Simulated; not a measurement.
# C3H11AlO: single-point calculation

C3H11AlO, computed with RKS PBE0-D4/def2-TZVPP.

The geometry is the product side of a reaction. The reaction was set up to form Al1–O6 and C2–H5 and to break Al1–C2 and H5–O6 (atoms counted from 1 in the order of the input); sticks are drawn by distance alone. The geometry comes from this level: PBE0-D4/def2-TZVP.

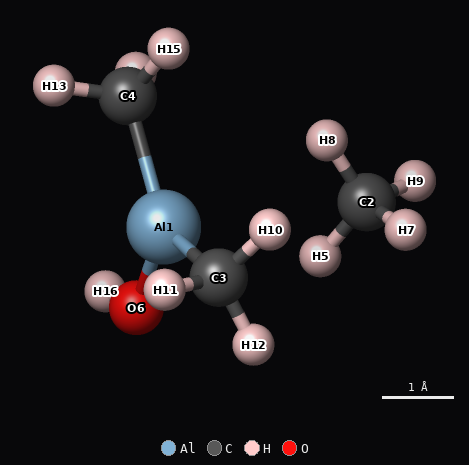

**Figure 1.** The structure (ball-and-stick view, seen at a tilt; atoms are numbered from 1 in the order of the input). Sticks mark near contacts. Bond lengths as drawn: Al–C 1.95 to 1.96 Å, Al–O 1.71 Å, C–H 1.09 to 1.10 Å and H–O 0.96 Å.

Summary:

```tsv
quantity	value
outcome	converged
total energy	−11929.8776 eV
mean-field energy	−11929.6455 eV
dispersion energy	−0.2321 eV
SCF solution under orbital rotations	stable
HOMO	−7.55 eV
LUMO	0.29 eV
hardware	8 threads of Arm Neoverse V1, 23 GiB of memory available, shared host
wall time	2.5 s (CPU time 17 s)
peak memory	0.9 GiB
```

Input file:
```yaml
crystal:
  periodic: [false, false, false]
  atoms:
    - {symbol: Al, position_ang: [-0.605337, 0.621337, -0.426932]}
    - {symbol: C, position_ang: [1.843184, -0.623456, 1.040378]}
    - {symbol: C, position_ang: [-0.022375, -0.312959, -2.031217]}
    - {symbol: C, position_ang: [-1.934060, -0.065312, 0.832207]}
    - {symbol: H, position_ang: [1.815398, 0.439568, 0.790713]}
    - {symbol: O, position_ang: [-0.003923, 2.209535, -0.239006]}
    - {symbol: H, position_ang: [2.276401, -1.182008, 0.212157]}
    - {symbol: H, position_ang: [0.840847, -1.003699, 1.252742]}
    - {symbol: H, position_ang: [2.452584, -0.754411, 1.934266]}
    - {symbol: H, position_ang: [0.094703, -1.387295, -1.862821]}
    - {symbol: H, position_ang: [-0.756968, -0.197608, -2.835773]}
    - {symbol: H, position_ang: [0.926697, 0.081210, -2.403198]}
    - {symbol: H, position_ang: [-2.934848, 0.296823, 0.570806]}
    - {symbol: H, position_ang: [-1.740771, 0.256028, 1.859952]}
    - {symbol: H, position_ang: [-1.982090, -1.158149, 0.826188]}
    - {symbol: H, position_ang: [-0.269439, 2.780495, 0.479539]}
basis:
  gaussian: {orbitals: def2-TZVPP}
hamiltonian: {xc: pbe0, dispersion: d4}
output: {orbitals: {seedname: orbitals}}
```

Run as:
```bash
dft run in.yaml --threads 8 --pin off --events-out ev --progress --plain --max-ram 19148MiB
```

Output:
```
Functional definition: PBE0
  name "PBE0"
  cite "Adamo & Barone, J. Chem. Phys. 110, 6158 (1999) doi:10.1063/1.478522"
  cite "Perdew, Burke & Ernzerhof, Phys. Rev. Lett. 77, 3865 (1996) doi:10.1103/PhysRevLett.77.3865"
  parent pbe
  parameter a = 0.25
  parameter kappa = 0.804
  parameter beta = 0.06672455060314922
  exchange = (1 - a)*pbe_x(kappa = kappa, mu = beta*pi^2/3) + a*exact_x
  correlation = pbe_c(beta = beta)
1640 factors; their error is unknown
mean field evaluation 1: about -11910.6430 eV, gradient 9.7e1 eV
mean field evaluation 2: about -11898.4522 eV, gradient 1.2e2 eV
mean field evaluation 4: about -11929.5963 eV, gradient 4.7e0 eV
mean field evaluation 8: about -11929.6429 eV, gradient 4.6e-2 eV
mean field evaluation 16: about -11929.6455 eV, gradient 2.7e-5 eV
mean field -11929.64545433 eV, -438.4063842424 hartree, gradient 2.7e-5 eV, S^2 0.000000; 0 other end points of the search recorded, 0 dependent functions left out
reference -11929.64549398 eV, -438.4063856995 hartree; 25, 25 occupied and 295, 295 virtual orbitals, 1640 factors
Total energy: -11929.87760200 eV, -438.4149155122 hartree
```

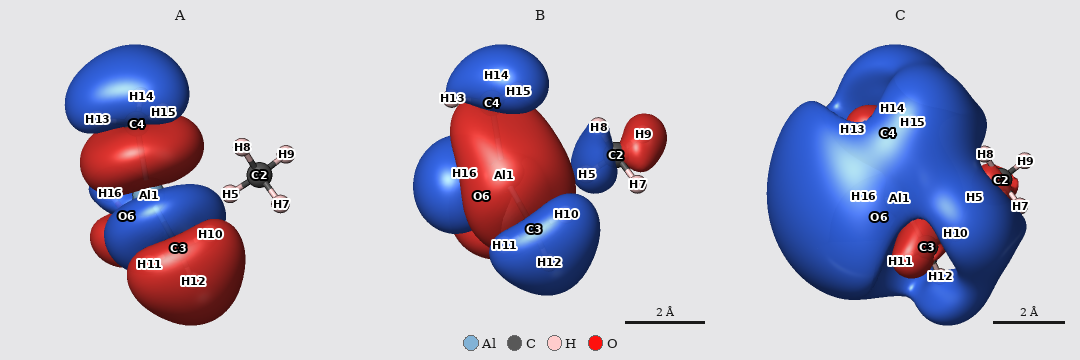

**Figure 2.** Three frontier orbitals at ±0.04 Å⁻³ᐟ² (red and blue are the two phases). B is the HOMO−1 (−8.73 eV). It lies mainly on O6 (50 %), Al1 (15 %) and C3 (15 %). A is the HOMO (−7.55 eV). It lies mainly on C4 (30 %), C3 (25 %) and Al1 (20 %). C is the LUMO (0.29 eV). Its weight (Hirshfeld) is mainly on Al1 (45 %) and C4 (10 %). The HOMO–LUMO gap is 7.84 eV between the orbital energies.

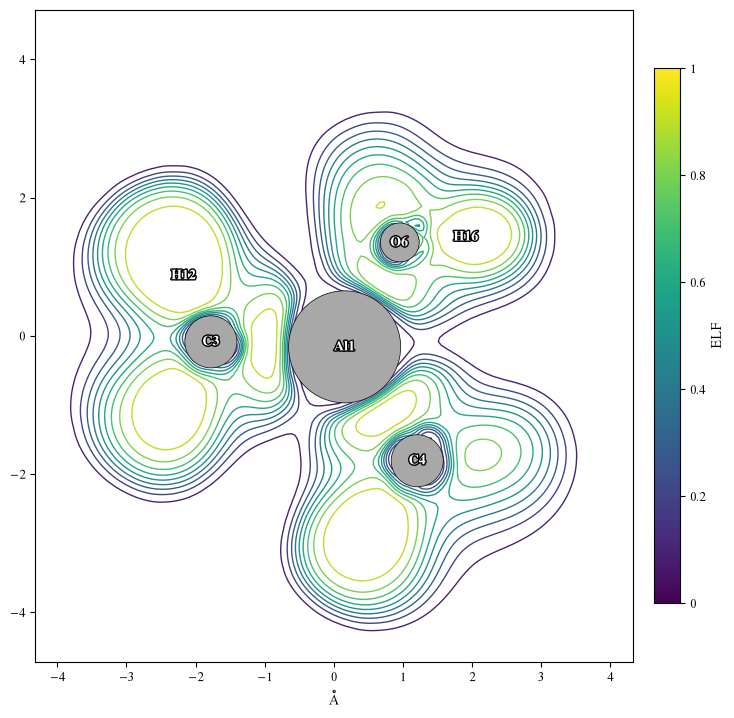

**Figure 3.** ELF on the plane of atoms C4, Al1 and O6. Grey discs, where drawn, cover atomic cores. Al–O (1.71 Å): the ELF peaks at about 0.90 in the valence shell of O, 0.6 Å from its nucleus, and is about 0.40 at the midpoint. C–H (1.09 Å): the ELF climbs to about 1 towards the hydrogen; a covalent bond by its length.

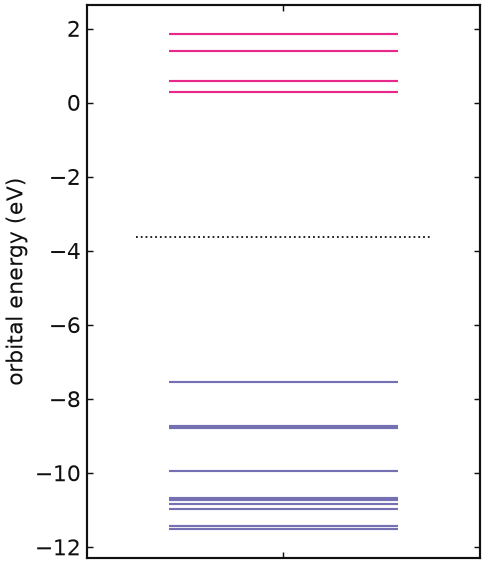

**Figure 4.** Orbital energies near the frontier; the dotted line parts filled from empty levels, and levels within 0.02 eV of each other stand side by side. Highest filled −7.55 eV, lowest empty 0.29 eV, 7.84 eV apart.
